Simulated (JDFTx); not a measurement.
## Run report: BiClO, single-point calculation

BiClO (6 atoms in the cell), computed with Kohn-Sham DFT of a periodic cell, LDA, PseudoDojo-SR-LDA-0.4.1-standard, no spin polarisation (JDFTx 1.7.0 (patched build)).

The structure derives from an entry of the Crystallography Open Database.

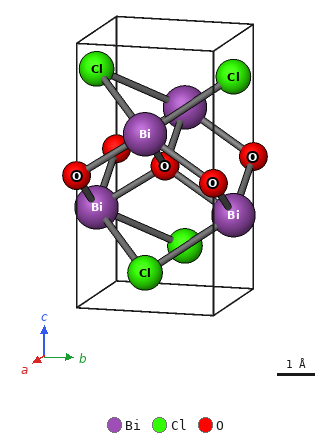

**Figure 1.** The structure as given in the input (ball-and-stick view of the cell of the calculation, seen slightly off an axis).

Input file:
```
lattice \
    7.3425497545     0.0000000000     0.0000000000 \
    0.0000000000     7.3425497545     0.0000000000 \
    0.0000000000     0.0000000000    13.8874083173
coords-type Cartesian
ion Bi     0.0000000000     3.6712748772     9.3178954846 1
ion Bi     3.6712748772     0.0000000000     4.5695128327 1
ion Cl     3.6712748772     0.0000000000    11.8431818130 1
ion Cl     0.0000000000     3.6712748772     2.0442265043 1
ion O      3.6712748772     3.6712748772     6.9437041586 1
ion O      0.0000000000     0.0000000000     6.9437041586 1

ion-species pseudo/Bi.upf
ion-species pseudo/Cl.upf
ion-species pseudo/O.upf
elec-cutoff 42 336
elec-ex-corr lda-PW
kpoint-folding 3 3 2
elec-smearing Fermi 0.0018374661
elec-n-bands 37
electronic-SCF nIterations 100 energyDiffThreshold 1e-09
electronic-minimize nIterations 30 energyDiffThreshold 1e-7
converge-empty-states yes
forces-output-coords Cartesian

dump-name run.$VAR
dump End Ecomponents EigStats BandEigs Kpoints Forces Stress ElecDensity Dtot KEdensity
```

Run on 2 threads of Arm Neoverse V2, 24 GiB of memory available, shared host.

Command:
```bash
jdftx -c 2 -i BiClO.in -o BiClO.out
```

Output:
```
*************** JDFTx 1.7.0 (patched build) ***************

Input parsed successfully to the following command list (including defaults):

basis kpoint-dependent
converge-empty-states yes
coords-type Cartesian
core-overlap-check vector
coulomb-interaction Periodic
davidson-band-ratio 1.1
dump End Forces ElecDensity KEdensity Dtot BandEigs EigStats Ecomponents Stress Kpoints
dump-name run.$VAR
elec-cutoff 42 336
elec-eigen-algo Davidson
elec-ex-corr lda-PW
elec-n-bands 37 1
elec-smearing Fermi 0.00183747
electronic-minimize  \
	dirUpdateScheme      FletcherReeves \
	linminMethod         DirUpdateRecommended \
	nIterations          30 \
	history              15 \
	knormThreshold       0 \
	maxThreshold         no \
	energyDiffThreshold  1e-07 \
	nEnergyDiff          2 \
	convergeAll          no \
	alphaTstart          1 \
	alphaTmin            1e-10 \
	updateTestStepSize   yes \
	alphaTreduceFactor   0.1 \
	alphaTincreaseFactor 3 \
	nAlphaAdjustMax      3 \
	wolfeEnergy          0.0001 \
	wolfeGradient        0.9 \
	abortOnFailedStep    no \
	fdTest               no
electronic-scf  \
	nIterations	100 \
	energyDiffThreshold	1e-09 \
	residualThreshold	1e-07 \
	mixFraction	0.5 \
	qMetric	0.8 \
	history	10 \
	nEigSteps	2 \
	eigDiffThreshold	1e-08 \
	mixedVariable	Density \
	qKerker	0.8 \
	qKappa	-1 \
	verbose	no \
	mixFractionMag	1.5
exchange-regularization WignerSeitzTruncated
fluid None
fluid-ex-corr lda-TF lda-PZ
fluid-gummel-loop 10 1.000000e-05
fluid-minimize  \
	dirUpdateScheme      PolakRibiere \
	linminMethod         DirUpdateRecommended \
	nIterations          100 \
	history              15 \
	knormThreshold       0 \
	maxThreshold         no \
	energyDiffThreshold  0 \
	nEnergyDiff          2 \
	convergeAll          no \
	alphaTstart          1 \
	alphaTmin            1e-10 \
	updateTestStepSize   yes \
	alphaTreduceFactor   0.1 \
	alphaTincreaseFactor 3 \
	nAlphaAdjustMax      3 \
	wolfeEnergy          0.0001 \
	wolfeGradient        0.9 \
	abortOnFailedStep    no \
	fdTest               no
fluid-solvent H2O 55.338 ScalarEOS \
	epsBulk 78.4 \
	pMol 0.92466 \
	epsInf 1.77 \
	Pvap 1.06736e-10 \
	sigmaBulk 4.62e-05 \
	Rvdw 2.61727 \
	Res 1.42 \
	tauNuc 343133 \
	poleEl 15 7 1
forces-output-coords Cartesian
ion Bi   0.000000000000000   3.671274877200000   9.317895484599998 1
ion Bi   3.671274877200000   0.000000000000000   4.569512832700000 1
ion Cl   3.671274877200000   0.000000000000000  11.843181812999998 1
ion Cl   0.000000000000000   3.671274877200000   2.044226504300000 1
ion O   3.671274877200000   3.671274877200000   6.943704158600000 1
ion O   0.000000000000000   0.000000000000000   6.943704158600000 1
ion-species pseudo/Bi.upf
ion-species pseudo/Cl.upf
ion-species pseudo/O.upf
ion-width 0
ionic-minimize  \
	dirUpdateScheme      L-BFGS \
	linminMethod         DirUpdateRecommended \
	nIterations          0 \
	history              15 \
	knormThreshold       0.0001 \
	maxThreshold         no \
	energyDiffThreshold  1e-06 \
	nEnergyDiff          2 \
	convergeAll          no \
	alphaTstart          1 \
	alphaTmin            1e-10 \
	updateTestStepSize   yes \
	alphaTreduceFactor   0.1 \
	alphaTincreaseFactor 3 \
	nAlphaAdjustMax      3 \
	wolfeEnergy          0.0001 \
	wolfeGradient        0.9 \
	abortOnFailedStep    no \
	fdTest               no
kpoint   0.000000000000   0.000000000000   0.000000000000  1.00000000000000
kpoint-folding 3 3 2
latt-move-scale 1 1 1
latt-scale 1 1 1
lattice  \
	   7.342549754500000    0.000000000000000    0.000000000000000  \
	   0.000000000000000    7.342549754500000    0.000000000000000  \
	   0.000000000000000    0.000000000000000   13.887408317300000
lattice-minimize  \
	dirUpdateScheme      L-BFGS \
	linminMethod         DirUpdateRecommended \
	nIterations          0 \
	history              15 \
	knormThreshold       0 \
	maxThreshold         no \
	energyDiffThreshold  1e-06 \
	nEnergyDiff          2 \
	convergeAll          no \
	alphaTstart          1 \
	alphaTmin            1e-10 \
	updateTestStepSize   yes \
	alphaTreduceFactor   0.1 \
	alphaTincreaseFactor 3 \
	nAlphaAdjustMax      3 \
	wolfeEnergy          0.0001 \
	wolfeGradient        0.9 \
	abortOnFailedStep    no \
	fdTest               no
lcao-params -1 1e-06 0.00183747
pcm-variant GLSSA13
perturb-minimize  \
	nIterations            0 \
	algorithm              MINRES \
	residualTol            0.0001 \
	residualDiffThreshold  0.0001 \
	CGBypass               no \
	recomputeResidual      no
spintype no-spin
subspace-rotation-factor 1 yes
symmetries automatic
symmetry-threshold 0.0001

---------- Setting up symmetries ----------

Found 16 point-group symmetries of the bravais lattice
Found 16 space-group symmetries with basis
Applied RMS atom displacement 4.24917e-11 bohrs to make symmetries exact.

---------- Initializing the Grid ----------
R =
[      7.34255            0            0  ]
[            0      7.34255            0  ]
[            0            0      13.8874  ]
unit cell volume = 748.712
G =
[   0.855723          0          0  ]
[          0   0.855723          0  ]
[          0          0   0.452438  ]
Minimum fftbox size, Smin = [  64  64  116  ]
Chosen fftbox size, S = [  64  64  120  ]

---------- Initializing tighter grid for wavefunction operations ----------
R =
[      7.34255            0            0  ]
[            0      7.34255            0  ]
[            0            0      13.8874  ]
unit cell volume = 748.712
G =
[   0.855723          0          0  ]
[          0   0.855723          0  ]
[          0          0   0.452438  ]
Minimum fftbox size, Smin = [  44  44  84  ]
Chosen fftbox size, S = [  48  48  84  ]

---------- Exchange Correlation functional ----------
Initalized Slater LDA exchange.
Initalized Perdew-Wang LDA correlation.

---------- Setting up pseudopotentials ----------
Width of ionic core gaussian charges (only for fluid interactions / plotting) set to 0

Reading pseudopotential file 'pseudo/Bi.upf':
  'Bi' pseudopotential, 'SLA  PW   NOGX NOGC' functional
  Generated using ONCVPSP code by D. R. Hamann
  15 valence electrons, 3 orbitals, 6 projectors, 1001 radial grid points, with lMax = 2
    5D    l: 2   occupation: 10.0   eigenvalue: -0.999159
    6S    l: 0   occupation:  2.0   eigenvalue: -0.542357
    6P    l: 1   occupation:  3.0   eigenvalue: -0.175243
  Core radius for overlap checks: 2.36 bohrs.

Reading pseudopotential file 'pseudo/Cl.upf':
  'Cl' pseudopotential, 'SLA  PW   NOGX NOGC' functional
  Generated using ONCVPSP code by D. R. Hamann
  7 valence electrons, 2 orbitals, 6 projectors, 1001 radial grid points, with lMax = 2
    3S    l: 0   occupation:  2.0   eigenvalue: -0.760433
    3P    l: 1   occupation:  5.0   eigenvalue: -0.319777
  Core radius for overlap checks: 1.71 bohrs.

Reading pseudopotential file 'pseudo/O.upf':
  'O' pseudopotential, 'SLA  PW   NOGX NOGC' functional
  Generated using ONCVPSP code by D. R. Hamann
  6 valence electrons, 2 orbitals, 5 projectors, 926 radial grid points, with lMax = 2
    2S    l: 0   occupation:  2.0   eigenvalue: -0.872925
    2P    l: 1   occupation:  4.0   eigenvalue: -0.338004
  Core radius for overlap checks: 1.39 bohrs.

Initialized 3 species with 6 total atoms.

Folded 1 k-points by 3x3x2 to 18 k-points.

---------- Setting up k-points, bands, fillings ----------
Reduced to 6 k-points under symmetry.
Computing the number of bands and number of electrons
Calculating initial fillings.
nElectrons:  56.000000   nBands: 37   nStates: 6

----- Setting up reduced wavefunction bases (one per k-point) -----
average nbasis = 9738.278 , ideal nbasis = 9733.812

---------- Setting up ewald sum ----------
Optimum gaussian width for ewald sums = 2.687344 bohr.
Real space sum over 847 unit cells with max indices [  5  5  3  ]
Reciprocal space sum over 3211 terms with max indices [  6  6  9  ]

---------- Allocating electronic variables ----------
Initializing wave functions:  linear combination of atomic orbitals
Note: number of bands (37) exceeds available atomic orbitals (34)
Bi pseudo-atom occupations:   s ( 2 )  p ( 3 )  d ( 10 )
Cl pseudo-atom occupations:   s ( 2 )  p ( 5 )
O pseudo-atom occupations:   s ( 2 )  p ( 4 )
	FillingsUpdate:  mu: +0.533337564  nElectrons: 56.000000
LCAOMinimize: Iter:   0  F: -204.7328941189592229  |grad|_K:  1.561e-02  alpha:  1.000e+00
	FillingsUpdate:  mu: +0.477841465  nElectrons: 56.000000
LCAOMinimize: Iter:   1  F: -204.9515623631423011  |grad|_K:  1.107e-02  alpha:  1.192e-01  linmin: -4.397e-01  cgtest:  8.713e-01
LCAOMinimize: Encountered beta<0, resetting CG.
[... 17 lines of inner loops ...]
LCAOMinimize: Iter:   8  F: -205.1421006492381309  |grad|_K:  3.571e-06  alpha:  8.156e-01  linmin:  3.527e-04  cgtest: -1.501e-02
	FillingsUpdate:  mu: +0.354193291  nElectrons: 56.000000
LCAOMinimize: Iter:   9  F: -205.1421006594285359  |grad|_K:  1.035e-06  alpha:  1.948e-01  linmin: -7.083e-06  cgtest:  5.627e-03
LCAOMinimize: Converged (|Delta F|<1.000000e-06 for 2 iters).

-------- Electronic minimization -----------
Will mix electronic density at each iteration.
	FillingsUpdate:  mu: +0.354193291  nElectrons: 56.000000
	FillingsUpdate:  mu: +0.338738894  nElectrons: 56.000000
SCF: Cycle:  0   F: -205.252882963244019   dF: -1.108e-01   |Residual|: 2.485e-01   |deigs|: 7.817e-02
	FillingsUpdate:  mu: +0.327402508  nElectrons: 56.000000
SCF: Cycle:  1   F: -205.315443404932012   dF: -6.256e-02   |Residual|: 5.282e-02   |deigs|: 1.972e-02
	FillingsUpdate:  mu: +0.328359648  nElectrons: 56.000000
SCF: Cycle:  2   F: -205.335742993185818   dF: -2.030e-02   |Residual|: 3.708e-02   |deigs|: 6.380e-03
	FillingsUpdate:  mu: +0.328181346  nElectrons: 56.000000
SCF: Cycle:  3   F: -205.336926191552067   dF: -1.183e-03   |Residual|: 1.266e-02   |deigs|: 1.715e-03
	FillingsUpdate:  mu: +0.328957246  nElectrons: 56.000000
SCF: Cycle:  4   F: -205.337314866420570   dF: -3.887e-04   |Residual|: 3.860e-03   |deigs|: 1.247e-03
	FillingsUpdate:  mu: +0.329176178  nElectrons: 56.000000
SCF: Cycle:  5   F: -205.337359082252561   dF: -4.422e-05   |Residual|: 1.738e-03   |deigs|: 4.946e-04
	FillingsUpdate:  mu: +0.329339481  nElectrons: 56.000000
SCF: Cycle:  6   F: -205.337364286986826   dF: -5.205e-06   |Residual|: 3.879e-04   |deigs|: 2.409e-04
	FillingsUpdate:  mu: +0.329357465  nElectrons: 56.000000
SCF: Cycle:  7   F: -205.337364856681546   dF: -5.697e-07   |Residual|: 1.182e-04   |deigs|: 6.590e-05
	FillingsUpdate:  mu: +0.329361161  nElectrons: 56.000000
SCF: Cycle:  8   F: -205.337365003042521   dF: -1.464e-07   |Residual|: 5.983e-05   |deigs|: 5.357e-05
	FillingsUpdate:  mu: +0.329361441  nElectrons: 56.000000
SCF: Cycle:  9   F: -205.337365059654587   dF: -5.661e-08   |Residual|: 3.727e-05   |deigs|: 5.824e-05
	FillingsUpdate:  mu: +0.329359784  nElectrons: 56.000000
SCF: Cycle: 10   F: -205.337365088520983   dF: -2.887e-08   |Residual|: 1.372e-05   |deigs|: 1.220e-04
	FillingsUpdate:  mu: +0.329360255  nElectrons: 56.000000
SCF: Cycle: 11   F: -205.337365098252121   dF: -9.731e-09   |Residual|: 5.939e-06   |deigs|: 8.637e-05
	FillingsUpdate:  mu: +0.329359986  nElectrons: 56.000000
SCF: Cycle: 12   F: -205.337365102659106   dF: -4.407e-09   |Residual|: 7.016e-06   |deigs|: 9.401e-05
	FillingsUpdate:  mu: +0.329360117  nElectrons: 56.000000
SCF: Cycle: 13   F: -205.337365104849226   dF: -2.190e-09   |Residual|: 3.394e-06   |deigs|: 5.230e-04
	FillingsUpdate:  mu: +0.329360191  nElectrons: 56.000000
SCF: Cycle: 14   F: -205.337365105821959   dF: -9.727e-10   |Residual|: 2.783e-06   |deigs|: 2.159e-04
	FillingsUpdate:  mu: +0.329360253  nElectrons: 56.000000
SCF: Cycle: 15   F: -205.337365106366292   dF: -5.443e-10   |Residual|: 1.862e-06   |deigs|: 8.898e-05
SCF: Converged (|Delta E|<1.000000e-09 for 2 iters).

Setting wave functions to eigenvectors of Hamiltonian
Converging empty states (this may take a while): |deigs|: 1.584e-04

# Stress tensor in Cartesian coordinates [Eh/a0^3]:
[   9.7429e-05            0            0  ]
[            0   9.7429e-05            0  ]
[            0            0    8.963e-05  ]

# Ionic positions in cartesian coordinates:
ion Bi  -0.000000000025000   3.671274877225001   9.317895484583332 1
ion Bi   3.671274877225001  -0.000000000025000   4.569512832683333 1
ion Cl   3.671274877225001  -0.000000000025000  11.843181812983330 1
ion Cl  -0.000000000025000   3.671274877225001   2.044226504283333 1
ion O   3.671274877225001   3.671274877225001   6.943704158633333 1
ion O  -0.000000000025000  -0.000000000025000   6.943704158633333 1

# Forces in Cartesian coordinates:
force Bi   0.000000000000000  -0.000000000000000  -0.000436383225836 1
force Bi   0.000000000000000  -0.000000000000000   0.000436383225834 1
force Cl  -0.000000000000000   0.000000000000000  -0.002601738429931 1
force Cl  -0.000000000000000   0.000000000000000   0.002601738429931 1
force O   0.000000000000000   0.000000000000000   0.000000000000000 1
force O   0.000000000000000   0.000000000000000   0.000000000000000 1

# Energy components:
   Eewald =     -145.5601428568424467
       EH =       59.0209634668192393
     Eloc =     -163.6758430729245219
      Enl =      -31.3194477157799867
      Exc =      -60.0149775800648939
 Exc_core =       24.4429729778723370
       KE =      111.7691096745542012
-------------------------------------
     Etot =     -205.3373651063660645
       TS =        0.0000000000002299
-------------------------------------
        F =     -205.3373651063662919

IonicMinimize: Iter:   0  F: -205.337365106366292  |grad|_K:  8.794e-04
IonicMinimize: None of the convergence criteria satisfied after 0 iterations.

#--- Lowdin population analysis ---
# oxidation-state Bi +1.287 +1.287
# oxidation-state Cl -0.411 -0.411
# oxidation-state O -0.766 -0.766

Dumping 'run.eigStats' ...
	eMin: -0.516343 at state 0 ( [ +0.000000 +0.000000 +0.000000 ] spin 0 )
	HOMO: +0.281174 at state 3 ( [ +0.000000 +0.333333 +0.500000 ] spin 0 )
	mu  : +0.329360
	LUMO: +0.374466 at state 1 ( [ +0.000000 +0.000000 +0.500000 ] spin 0 )
	eMax: +0.687079 at state 5 ( [ +0.333333 +0.333333 +0.500000 ] spin 0 )
	HOMO-LUMO gap: +0.093292
	Optical gap  : +0.104549 at state 1 ( [ +0.000000 +0.000000 +0.500000 ] spin 0 )
Done!
```

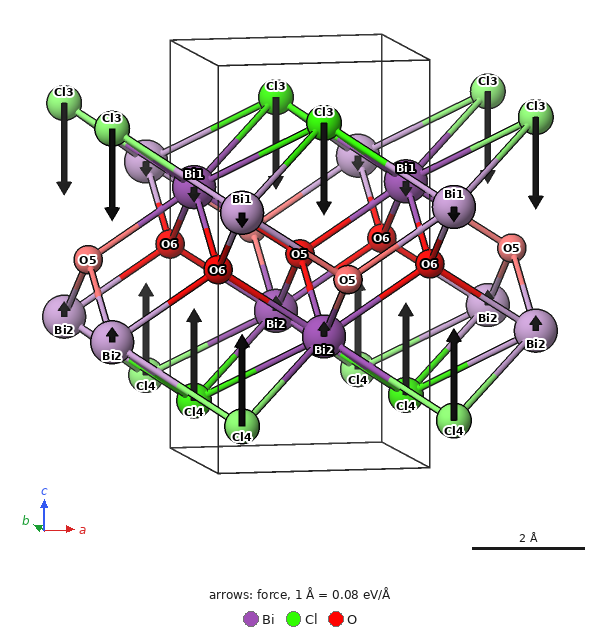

**Figure 2.** Forces on the atoms as black arrows (ball-and-stick view of the cell of the calculation, seen slightly off an axis; neighbours outside the cell are drawn fainter; atoms are numbered from 1 in the order of the input). The largest act on Cl3, Cl4 (0.13 eV/Å). The geometry is not a stationary point of this energy.

Key numbers:

| quantity | value |
| --- | --- |
| outcome | converged |
| space group (tolerance 0.01 Å) | P4/nmm (129) |
| electrons treated | 56 |
| free energy | −5587.5144 eV |
| gap on the k-point mesh | 2.54 eV |
| pressure | −2.79 GPa |
| largest force (length of the vector) | 0.134 eV/Å |
| wall time | 64 s (CPU time 2 min) |
| peak memory | 0.21 GiB |

Notes:

Points of doubt noted for this run: coarse mesh. Spin–orbit coupling is left out, which matters for Bi.
